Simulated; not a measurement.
**B₂Cl₂F₂H₂S₂: single points with varied inputs**

Aim: run B₂Cl₂F₂H₂S₂ under a spread of inputs, and see what each costs and gives.

Method: the settings change from run to run; program: unnamed code, Gaussian basis.

**1. The molecule**

An earlier PBE0-D4 in a triple-zeta def2 set relaxation fixed the geometry.

SMILES `F[B@-]1(Cl)[SH+][B@@-](F)(Cl)[SH+]1`, 10 atoms, charge 0, spin multiplicity 1.

Atoms are counted from 1 here; the program's logs count them from 0.

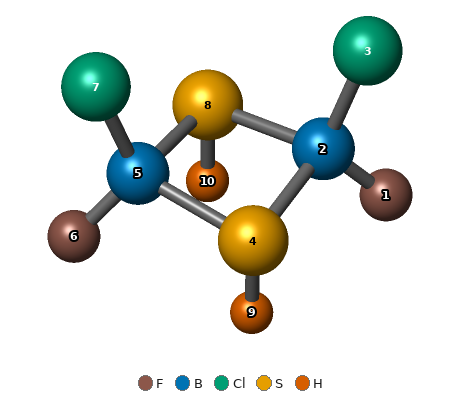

The geometry (fluorine brown, boron blue, chlorine teal, sulfur amber, hydrogen orange); atoms are numbered from 1 in the order of the file.

**2. B2PLYP/def2-mTZVPP**

Set apart from the defaults: multiplicity 3.

in.yaml

```yaml
crystal:
  periodic: [false, false, false]
  atoms:
    - {symbol: F, position_ang: [-0.952256, -1.491322, -1.558556]}
    - {symbol: B, position_ang: [0.052240, -1.117811, -0.745993]}
    - {symbol: Cl, position_ang: [1.501797, -2.168755, -0.674338]}
    - {symbol: S, position_ang: [-0.605487, -0.781161, 1.120203]}
    - {symbol: B, position_ang: [0.357433, 0.960828, 0.861702]}
    - {symbol: F, position_ang: [-0.438667, 2.006627, 1.146856]}
    - {symbol: Cl, position_ang: [1.948896, 0.876329, 1.680813]}
    - {symbol: S, position_ang: [0.628567, 0.768525, -1.117729]}
    - {symbol: H, position_ang: [-1.804406, -0.305238, 0.732469]}
    - {symbol: H, position_ang: [-0.605116, 1.200778, -1.442429]}
basis:
  gaussian: {orbitals: def2-mTZVPP}
magnetization: {spin_polarized: true, initial_magnetization: 2}
hamiltonian: {xc: {name: B2PLYP}}
output: {forces: true}
```

The run is started by

```bash
dft run in.yaml --threads 4 --pin off --events-out ev --progress --plain --max-ram 11315MiB
```

Output:

```text
Functional definition: B2PLYP
  name "B2PLYP"
  cite "Grimme, J. Chem. Phys. 124, 034108 (2006) doi:10.1063/1.2148954"
  cite "Becke, Phys. Rev. A 38, 3098 (1988) doi:10.1103/PhysRevA.38.3098"
  cite "Lee, Yang & Parr, Phys. Rev. B 37, 785 (1988) doi:10.1103/PhysRevB.37.785"
  parameter a = 0.53
  parameter c = 0.27
  exchange = (1 - a)*b88_x + a*exact_x
  correlation = (1 - c)*lyp_c + c*(mp2_os + mp2_ss)
1826 factors; integrals over basis functions are off by at most 9.6e-4 eV
mean field evaluation 1: about -53504.7982 eV, gradient 3.0e1 eV
mean field evaluation 2: about -53504.8178 eV, gradient 3.0e1 eV
mean field evaluation 4: about -53508.1367 eV, gradient 2.7e0 eV
mean field evaluation 8: about -53508.1911 eV, gradient 3.3e-1 eV
mean field evaluation 16: about -53508.1929 eV, gradient 1.9e-3 eV
mean field evaluation 32: about -53508.1929 eV, gradient 1.1e-5 eV
mean field evaluation 64: about -53507.6625 eV, gradient 3.4e0 eV
mean field -53508.19287020 eV, -1966.3898188240 hartree, gradient 7.2e-6 eV, S^2 2.012753; 6 other end points of the search recorded, 0 dependent functions left out
24 core orbitals not correlated: weight in the atoms' cores, before any rotation towards them, 1.000 or more for the frozen orbitals, at most 0.000 for the correlated occupied ones
reference -53508.19305551 eV, -1966.3898256341 hartree; 25, 23 occupied and 155, 157 virtual orbitals, 1826 factors
second order -41.53931998 eV of doubles, -0.00000000 eV of singles
the calculation of the forces begins
Total energy: -53519.40867191 eV, -1966.8019919344 hartree
Atom 0 at    -0.952256    -1.491322    -1.558556 Å, force    -0.178057    -0.168115    -0.214564 eV/Å
Atom 1 at     0.052240    -1.117811    -0.745993 Å, force     0.018018    -2.355276    -1.621103 eV/Å
Atom 2 at     1.501797    -2.168755    -0.674338 Å, force     0.342515    -0.445294    -0.119573 eV/Å
Atom 3 at    -0.605487    -0.781161     1.120203 Å, force    -0.555239     0.105059    -0.030261 eV/Å
Atom 4 at     0.357433     0.960828     0.861702 Å, force     0.671776     2.097673     1.823164 eV/Å
Atom 5 at    -0.438667     2.006627     1.146856 Å, force    -0.112741     0.276639     0.129425 eV/Å
Atom 6 at     1.948896     0.876329     1.680813 Å, force     0.430895     0.156644     0.345975 eV/Å
Atom 7 at     0.628567     0.768525    -1.117729 Å, force    -0.429553     0.262571    -0.258018 eV/Å
Atom 8 at    -1.804406    -0.305238     0.732469 Å, force    -0.183291    -0.077330     0.134756 eV/Å
Atom 9 at    -0.605116     1.200778    -1.442429 Å, force    -0.004324     0.147428    -0.189802 eV/Å
Dipole moment:    -0.530240     0.197961    -0.155304 e Å
```

Run time: 62 s. Hardware: 4 threads of Arm Neoverse V2, shared host; peak memory 1.2 GiB.

Largest force 2.859 eV/Å, dipole 2.82 D, ⟨S²⟩ 2.013.

**3. wB97M-V/cc-pVTZ**

This run has atoms shaken by 0.08 Å, a grid of angular degree 47.

in.yaml

```yaml
crystal:
  periodic: [false, false, false]
  atoms:
    - {symbol: F, position_ang: [-0.941247, -1.563397, -1.542904]}
    - {symbol: B, position_ang: [0.056185, -1.204121, -0.633020]}
    - {symbol: Cl, position_ang: [1.485887, -2.230299, -0.719202]}
    - {symbol: S, position_ang: [-0.607322, -0.777589, 1.328426]}
    - {symbol: B, position_ang: [0.252071, 0.821135, 0.941808]}
    - {symbol: F, position_ang: [-0.543856, 2.024675, 1.076113]}
    - {symbol: Cl, position_ang: [1.929094, 0.872228, 1.645871]}
    - {symbol: S, position_ang: [0.684614, 0.692780, -1.248558]}
    - {symbol: H, position_ang: [-1.822088, -0.278822, 0.765227]}
    - {symbol: H, position_ang: [-0.754492, 1.332638, -1.461496]}
basis:
  gaussian: {orbitals: cc-pVTZ, final_grid: {core_spheres: 20, valence_spheres: 16, degree: 47}}
hamiltonian: {xc: {name: wB97M-V}}
output: {forces: true}
```

Launched as before.

Output:

```text
Functional definition: wB97M-V
  name "wB97M-V"
  cite "Mardirossian & Head-Gordon, J. Chem. Phys. 144, 214110 (2016) doi:10.1063/1.4952647"
  cite "Becke, J. Chem. Phys. 107, 8554 (1997) doi:10.1063/1.475007"
  cite "Vydrov & Van Voorhis, J. Chem. Phys. 133, 244103 (2010) doi:10.1063/1.3521275"
  # Of w^i u^j: cxij and so on, Table III.
  parameter omega = 0.3/bohr
  parameter cx = 0.15
  parameter cx01 = 1.007
  parameter cx10 = 0.259
  parameter css00 = 0.443
  parameter css04 = -1.437
  parameter css10 = -4.535
  parameter css20 = -3.390
  parameter css43 = 4.278
  parameter cos00 = 1.000
  parameter cos10 = 1.358
  parameter cos20 = 2.924
  parameter cos21 = -8.812
  parameter cos60 = -1.390
  parameter cos61 = 9.142
  parameter b = 6.0
  parameter c = 0.01
  gx(w, u) = 1 - cx + cx01*u + cx10*w
  gss(w, u) = css00 + css04*u^4 + css10*w + css20*w^2 + css43*w^4*u^3
  gos(w, u) = cos00 + cos10*w + (cos20 + cos21*u)*w^2 + (cos60 + cos61*u)*w^6
  exchange = spin_sum(e_x_unif_sr(omega)*gx(b97_w, b97_u_x)) + cx*exact_x_sr(omega) + exact_x_lr(omega)
  correlation = spin_sum(e_c_pw_mod_same_spin*gss(b97_w, b97_u_same))
      + integral(e_c_pw_mod_opposite_spin*gos(b97_w_opposite, b97_u_opposite)) + vv10(b, c)
1938 factors; their error is unknown
341 factors; integrals over basis functions are off by at most 1.9e-5 eV
mean field evaluation 1: about -53537.1645 eV, gradient 4.5e1 eV
mean field evaluation 2: about -53536.9152 eV, gradient 5.6e1 eV
mean field evaluation 4: about -53541.0926 eV, gradient 2.0e0 eV
mean field evaluation 8: about -53541.1048 eV, gradient 1.7e-1 eV
mean field evaluation 16: about -53541.1778 eV, gradient 5.8e-4 eV
mean field -53541.17779341 eV, -1967.6019923940 hartree, gradient 9.0e-5 eV, S^2 0.000000; 0 other end points of the search recorded, 0 dependent functions left out
the calculation of the forces begins
reference -53541.17784165 eV, -1967.6019941668 hartree; 48, 48 occupied and 236, 236 virtual orbitals, 1938 factors
Total energy: -53541.17784165 eV, -1967.6019941668 hartree
Atom 0 at    -0.941247    -1.563397    -1.542904 Å, force     0.590676     0.321742     1.866358 eV/Å
Atom 1 at     0.056185    -1.204121    -0.633020 Å, force    -0.834537     0.693114    -2.402675 eV/Å
Atom 2 at     1.485887    -2.230299    -0.719202 Å, force     0.362688    -0.355193     0.581892 eV/Å
Atom 3 at    -0.607322    -0.777589     1.328426 Å, force    -1.967934    -0.236846    -1.721769 eV/Å
Atom 4 at     0.252071     0.821135     0.941808 Å, force     0.557415     3.786783    -0.640589 eV/Å
Atom 5 at    -0.543856     2.024675     1.076113 Å, force     1.423773    -2.668967    -0.145057 eV/Å
Atom 6 at     1.929094     0.872228     1.645871 Å, force    -0.553662    -0.048124     0.089466 eV/Å
Atom 7 at     0.684614     0.692780    -1.248558 Å, force    -4.018639     0.801717     1.255881 eV/Å
Atom 8 at    -1.822088    -0.278822     0.765227 Å, force     1.272541    -0.747017     0.821099 eV/Å
Atom 9 at    -0.754492     1.332638    -1.461496 Å, force     3.167680    -1.547208     0.295392 eV/Å
Dipole moment:    -0.506848    -0.073842     0.093268 e Å
```

It took 22 s on 4 threads of Arm Neoverse V2, shared host; peak memory 1.6 GiB.

Largest force 4.286 eV/Å, dipole 2.50 D.

**4. B2PLYP/x2c-TZVPPall**

Set apart from the defaults: charge +1, multiplicity 2, a point charge of 1.00 e beside it.

in.yaml

```yaml
crystal:
  periodic: [false, false, false]
  atoms:
    - {symbol: F, position_ang: [-0.952256, -1.491322, -1.558556]}
    - {symbol: B, position_ang: [0.052240, -1.117811, -0.745993]}
    - {symbol: Cl, position_ang: [1.501797, -2.168755, -0.674338]}
    - {symbol: S, position_ang: [-0.605487, -0.781161, 1.120203]}
    - {symbol: B, position_ang: [0.357433, 0.960828, 0.861702]}
    - {symbol: F, position_ang: [-0.438667, 2.006627, 1.146856]}
    - {symbol: Cl, position_ang: [1.948896, 0.876329, 1.680813]}
    - {symbol: S, position_ang: [0.628567, 0.768525, -1.117729]}
    - {symbol: H, position_ang: [-1.804406, -0.305238, 0.732469]}
    - {symbol: H, position_ang: [-0.605116, 1.200778, -1.442429]}
basis:
  gaussian: {orbitals: x2c-TZVPPall, point_charges: [{charge: 1.00, position_ang: [5.525, 0.167, -0.442]}]}
total_charge: 1
magnetization: {spin_polarized: true, initial_magnetization: 1}
hamiltonian: {xc: {name: B2PLYP}}
output: {forces: true}
```

The command is unchanged.

Output:

```text
Functional definition: B2PLYP
  name "B2PLYP"
  cite "Grimme, J. Chem. Phys. 124, 034108 (2006) doi:10.1063/1.2148954"
  cite "Becke, Phys. Rev. A 38, 3098 (1988) doi:10.1103/PhysRevA.38.3098"
  cite "Lee, Yang & Parr, Phys. Rev. B 37, 785 (1988) doi:10.1103/PhysRevB.37.785"
  parameter a = 0.53
  parameter c = 0.27
  exchange = (1 - a)*b88_x + a*exact_x
  correlation = (1 - c)*lyp_c + c*(mp2_os + mp2_ss)
2004 factors; integrals over basis functions are off by at most 1.0e-3 eV
mean field evaluation 1: about -53637.0494 eV, gradient 4.3e1 eV
mean field evaluation 2: about -53637.4170 eV, gradient 4.3e1 eV
mean field evaluation 4: about -53643.6264 eV, gradient 4.9e0 eV
mean field evaluation 8: about -53643.7512 eV, gradient 5.9e-1 eV
mean field evaluation 16: about -53643.7542 eV, gradient 1.9e-2 eV
mean field evaluation 32: about -53643.7544 eV, gradient 2.4e-4 eV
mean field evaluation 64: about -53643.4452 eV, gradient 2.1e0 eV
mean field -53643.75440277 eV, -1971.3716132589 hartree, gradient 9.1e-6 eV, S^2 0.766032; 7 other end points of the search recorded, 0 dependent functions left out
24 core orbitals not correlated: weight in the atoms' cores, before any rotation towards them, 1.000 or more for the frozen orbitals, at most 0.000 for the correlated occupied ones
reference -53643.75458272 eV, -1971.3716198722 hartree; 24, 23 occupied and 272, 273 virtual orbitals, 2004 factors
second order -47.68331661 eV of doubles, -0.00000000 eV of singles
the calculation of the forces begins
Total energy: -53656.62907821 eV, -1971.8447488547 hartree
Relativity: scalar
Atom 0 at    -0.952256    -1.491322    -1.558556 Å, force     0.633717     0.535686     0.721682 eV/Å
Atom 1 at     0.052240    -1.117811    -0.745993 Å, force    -0.101983    -2.675033    -1.919173 eV/Å
Atom 2 at     1.501797    -2.168755    -0.674338 Å, force    -0.304920     0.351702     0.072359 eV/Å
Atom 3 at    -0.605487    -0.781161     1.120203 Å, force    -0.149899     0.430950    -0.344623 eV/Å
Atom 4 at     0.357433     0.960828     0.861702 Å, force     0.419857     2.187732     1.819002 eV/Å
Atom 5 at    -0.438667     2.006627     1.146856 Å, force     0.396106    -0.827758    -0.376898 eV/Å
Atom 6 at     1.948896     0.876329     1.680813 Å, force    -0.154699    -0.094260    -0.184364 eV/Å
Atom 7 at     0.628567     0.768525    -1.117729 Å, force    -0.716371    -0.043861     0.300118 eV/Å
Atom 8 at    -1.804406    -0.305238     0.732469 Å, force    -0.237209    -0.002093     0.052195 eV/Å
Atom 9 at    -0.605116     1.200778    -1.442429 Å, force    -0.100014     0.138189    -0.164530 eV/Å
Dipole moment:    -1.028638     0.112930    -0.187886 e Å
```

It took 2.4 min on 4 threads of Arm Neoverse V2, shared host; peak memory 2 GiB.

Largest force 3.294 eV/Å, ⟨S²⟩ 0.766.

**5. SVWN5/cc-pVTZ**

Changes to in.yaml since step 4:

```diff
@@ -14,6 +14,4 @@
 basis:
-  gaussian: {orbitals: x2c-TZVPPall, point_charges: [{charge: 1.00, position_ang: [5.525, 0.167, -0.442]}]}
-total_charge: 1
-magnetization: {spin_polarized: true, initial_magnetization: 1}
-hamiltonian: {xc: {name: B2PLYP}}
+  gaussian: {orbitals: cc-pVTZ}
+hamiltonian: {xc: {name: SVWN5}}
 output: {forces: true}
```

Launched as before.

Output:

```text
Functional definition: SVWN5
  name "SVWN5"
  cite "Dirac, Proc. Camb. Phil. Soc. 26, 376 (1930) doi:10.1017/S0305004100016108"
  cite "Slater, Phys. Rev. 81, 385 (1951) doi:10.1103/PhysRev.81.385"
  cite "Vosko, Wilk & Nusair, Can. J. Phys. 58, 1200 (1980) doi:10.1139/p80-159"
  exchange = slater_x
  correlation = vwn5_c
1918 factors; their error is unknown
mean field evaluation 1: about -53339.3424 eV, gradient 4.6e1 eV
mean field evaluation 2: about -53329.8611 eV, gradient 8.9e1 eV
mean field evaluation 4: about -53343.2065 eV, gradient 3.4e0 eV
mean field evaluation 8: about -53343.2285 eV, gradient 3.4e-1 eV
mean field evaluation 16: about -53343.1556 eV, gradient 2.0e-3 eV
mean field -53343.15557528 eV, -1960.3248101020 hartree, gradient 3.9e-5 eV, S^2 0.000000; 0 other end points of the search recorded, 0 dependent functions left out
the calculation of the forces begins
reference -53343.15561461 eV, -1960.3248115475 hartree; 48, 48 occupied and 236, 236 virtual orbitals, 1918 factors
Total energy: -53343.15561461 eV, -1960.3248115475 hartree
Atom 0 at    -0.952256    -1.491322    -1.558556 Å, force     0.161239     0.070957     0.138057 eV/Å
Atom 1 at     0.052240    -1.117811    -0.745993 Å, force    -0.087626    -0.019259    -0.061562 eV/Å
Atom 2 at     1.501797    -2.168755    -0.674338 Å, force    -0.141058     0.147360     0.024145 eV/Å
Atom 3 at    -0.605487    -0.781161     1.120203 Å, force     0.489603    -0.148432     0.098927 eV/Å
Atom 4 at     0.357433     0.960828     0.861702 Å, force    -0.073135     0.079300     0.014518 eV/Å
Atom 5 at    -0.438667     2.006627     1.146856 Å, force     0.124724    -0.177759    -0.054257 eV/Å
Atom 6 at     1.948896     0.876329     1.680813 Å, force    -0.167425    -0.032091    -0.114633 eV/Å
Atom 7 at     0.628567     0.768525    -1.117729 Å, force     0.447444    -0.201543     0.175617 eV/Å
Atom 8 at    -1.804406    -0.305238     0.732469 Å, force    -0.354567     0.168764    -0.150899 eV/Å
Atom 9 at    -0.605116     1.200778    -1.442429 Å, force    -0.399200     0.112703    -0.069914 eV/Å
Dipole moment:    -0.498251     0.186023    -0.145934 e Å
```

Run time: 3.1 s. Hardware: 4 threads of Arm Neoverse V2, shared host.

Largest force 0.521 eV/Å, dipole 2.65 D.

**6. PBE/def2-mTZVPP**

Options: charge +1, multiplicity 2, density fitting with cc-pVTZ-jkfit.

Changes to in.yaml since step 5:

```diff
@@ -14,4 +14,6 @@
 basis:
-  gaussian: {orbitals: cc-pVTZ}
-hamiltonian: {xc: {name: SVWN5}}
+  gaussian: {orbitals: def2-mTZVPP, fitting: {mean_field: cc-pVTZ-jkfit}}
+total_charge: 1
+magnetization: {spin_polarized: true, initial_magnetization: 1}
+hamiltonian: {xc: {name: PBE}}
 output: {forces: true}
```

The command is unchanged.

Output:

```text
Functional definition: PBE
  name "PBE"
  cite "Perdew, Burke & Ernzerhof, Phys. Rev. Lett. 77, 3865 (1996) doi:10.1103/PhysRevLett.77.3865"
  parent pbe
  parameter kappa = 0.804
  parameter beta = 0.06672455060314922
  exchange = pbe_x(kappa = kappa, mu = beta*pi^2/3)
  correlation = pbe_c(beta = beta)
860 factors; integrals over basis functions are off by at most 2.3e-1 eV
mean field evaluation 1: about -53497.6052 eV, gradient 5.6e1 eV
mean field evaluation 2: about -53434.9653 eV, gradient 1.4e2 eV
mean field evaluation 4: about -53506.4451 eV, gradient 2.0e1 eV
mean field evaluation 8: about -53508.5641 eV, gradient 5.8e0 eV
mean field evaluation 16: about -53508.6564 eV, gradient 4.6e0 eV
mean field evaluation 32: about -53508.0967 eV, gradient 8.9e0 eV
mean field evaluation 64: about -53508.7722 eV, gradient 6.9e-3 eV
mean field -53508.84693935 eV, -1966.4138554222 hartree, gradient 5.7e-6 eV, S^2 0.751471; 10 other end points of the search recorded, 0 dependent functions left out
the calculation of the forces begins
reference -53508.84698199 eV, -1966.4138569890 hartree; 48, 47 occupied and 156, 157 virtual orbitals, 860 factors
Total energy: -53508.84698199 eV, -1966.4138569890 hartree
Atom 0 at    -0.952256    -1.491322    -1.558556 Å, force     0.058687     0.141596     0.130439 eV/Å
Atom 1 at     0.052240    -1.117811    -0.745993 Å, force    -0.448305    -0.202642    -0.387555 eV/Å
Atom 2 at     1.501797    -2.168755    -0.674338 Å, force     0.274737    -0.104086     0.079372 eV/Å
Atom 3 at    -0.605487    -0.781161     1.120203 Å, force     0.198578    -0.674140     0.833876 eV/Å
Atom 4 at     0.357433     0.960828     0.861702 Å, force    -0.345262     0.499058     0.154981 eV/Å
Atom 5 at    -0.438667     2.006627     1.146856 Å, force     0.013162    -0.168469    -0.109325 eV/Å
Atom 6 at     1.948896     0.876329     1.680813 Å, force     0.275154    -0.101180     0.081634 eV/Å
Atom 7 at     0.628567     0.768525    -1.117729 Å, force     0.935115     0.250696    -0.501659 eV/Å
Atom 8 at    -1.804406    -0.305238     0.732469 Å, force    -0.489325     0.169047    -0.125686 eV/Å
Atom 9 at    -0.605116     1.200778    -1.442429 Å, force    -0.472542     0.190120    -0.156076 eV/Å
Dipole moment:    -0.239410     0.089372    -0.070114 e Å
```

Wall time 29 s (4 threads of Arm Neoverse V2, shared host).

Largest force 1.091 eV/Å, ⟨S²⟩ 0.751.

**7. PBE-QIDH/def2-TZVPP**

Set apart from the defaults: unrestricted orbitals, a grid of angular degree 47, relativity set to none, the search for lower states set to light.

Changes to in.yaml since step 6:

```diff
@@ -14,6 +14,5 @@
 basis:
-  gaussian: {orbitals: def2-mTZVPP, fitting: {mean_field: cc-pVTZ-jkfit}}
-total_charge: 1
-magnetization: {spin_polarized: true, initial_magnetization: 1}
-hamiltonian: {xc: {name: PBE}}
-output: {forces: true}
+  gaussian: {orbitals: def2-TZVPP, final_grid: {core_spheres: 20, valence_spheres: 16, degree: 47}}
+magnetization: {spin_polarized: true, initial_magnetization: 0}
+hamiltonian: {xc: {name: PBE-QIDH}, pseudopotentials: {relativity: none}}
+scf: {lower_state_search: light}
```

Same command.

Output:

```text
Functional definition: PBE-QIDH
  name "PBE-QIDH"
  cite "Brémond, Sancho-García, Pérez-Jiménez & Adamo, J. Chem. Phys. 141, 031101 (2014) doi:10.1063/1.4890314"
  cite "Perdew, Burke & Ernzerhof, Phys. Rev. Lett. 77, 3865 (1996) doi:10.1103/PhysRevLett.77.3865"
  parameter a = 3^(-1/3)
  parameter c = 1/3
  exchange = (1 - a)*pbe_x + a*exact_x
  correlation = (1 - c)*pbe_c + c*(mp2_os + mp2_ss)
1962 factors; integrals over basis functions are off by at most 1.1e-3 eV
mean field evaluation 1: about -53495.9410 eV, gradient 2.7e1 eV
mean field evaluation 2: about -53495.9425 eV, gradient 2.7e1 eV
mean field evaluation 4: about -53498.7982 eV, gradient 2.3e0 eV
mean field evaluation 8: about -53498.8356 eV, gradient 8.6e-2 eV
mean field evaluation 16: about -53498.8356 eV, gradient 1.3e-5 eV
mean field -53498.83561786 eV, -1966.0459461433 hartree, gradient 6.5e-7 eV, S^2 0.000000; 0 other end points of the search recorded, 0 dependent functions left out
24 core orbitals not correlated: weight in the atoms' cores, before any rotation towards them, 1.000 or more for the frozen orbitals, at most 0.000 for the correlated occupied ones
reference -53498.83563058 eV, -1966.0459466105 hartree; 24, 24 occupied and 272, 272 virtual orbitals, 1962 factors
second order -44.54301030 eV of doubles, -0.00000000 eV of singles
Total energy: -53513.68330068 eV, -1966.5915884225 hartree
```

It took 31 s on 4 threads of Arm Neoverse V2, shared host; peak memory 1.6 GiB.

⟨S²⟩ 0.000.

**8. B2PLYP/STO-3G**

This run has unrestricted orbitals.

Changes to in.yaml since step 7:

```diff
@@ -14,5 +14,4 @@
 basis:
-  gaussian: {orbitals: def2-TZVPP, final_grid: {core_spheres: 20, valence_spheres: 16, degree: 47}}
+  gaussian: {orbitals: STO-3G}
 magnetization: {spin_polarized: true, initial_magnetization: 0}
-hamiltonian: {xc: {name: PBE-QIDH}, pseudopotentials: {relativity: none}}
-scf: {lower_state_search: light}
+hamiltonian: {xc: {name: B2PLYP}}
```

Launched as before.

Output:

```text
Functional definition: B2PLYP
  name "B2PLYP"
  cite "Grimme, J. Chem. Phys. 124, 034108 (2006) doi:10.1063/1.2148954"
  cite "Becke, Phys. Rev. A 38, 3098 (1988) doi:10.1103/PhysRevA.38.3098"
  cite "Lee, Yang & Parr, Phys. Rev. B 37, 785 (1988) doi:10.1103/PhysRevB.37.785"
  parameter a = 0.53
  parameter c = 0.27
  exchange = (1 - a)*b88_x + a*exact_x
  correlation = (1 - c)*lyp_c + c*(mp2_os + mp2_ss)
716 factors; integrals over basis functions are off by at most 4.3e-5 eV
mean field evaluation 1: about -52902.1088 eV, gradient 2.3e1 eV
mean field evaluation 2: about -52902.1980 eV, gradient 2.3e1 eV
mean field evaluation 4: about -52906.5541 eV, gradient 1.2e0 eV
mean field evaluation 8: about -52906.5639 eV, gradient 1.0e-2 eV
mean field -52906.56387466 eV, -1944.2803610367 hartree, gradient 3.0e-6 eV, S^2 0.000000; 0 other end points of the search recorded, 0 dependent functions left out
24 core orbitals not correlated: weight in the atoms' cores, before any rotation towards them, 1.000 or more for the frozen orbitals, at most 0.000 for the correlated occupied ones
reference -52906.56399916 eV, -1944.2803656122 hartree; 24, 24 occupied and 10, 10 virtual orbitals, 716 factors
second order -7.08351812 eV of doubles, -0.00000000 eV of singles
Total energy: -52908.47654906 eV, -1944.3506505243 hartree
```

It took 1.5 s on 4 threads of Arm Neoverse V2, shared host.

⟨S²⟩ 0.000.

(Continued in part 2 of 2.)
